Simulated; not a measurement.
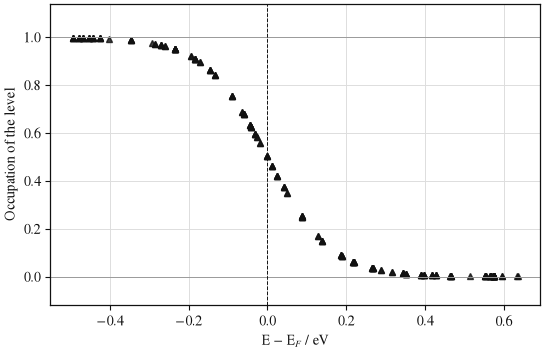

Occupations of the one-electron levels of the k mesh against their energy, from a run on K, space group Fmmm (No. 69), 1 atom in the cell, with the program.

Q: Name the smearing function and its width.

A: Fermi-Dirac smearing with a width of 0.08 eV. The occupations stay between 0 and 1 and have long exponential tails; the slope at the Fermi level is 1/(4 × width).

The run behind this took 25 s on one thread of Intel Xeon Platinum 8375C (Ice Lake), with a peak memory of 0.4 GiB. The host was shared, and the program was a development build.
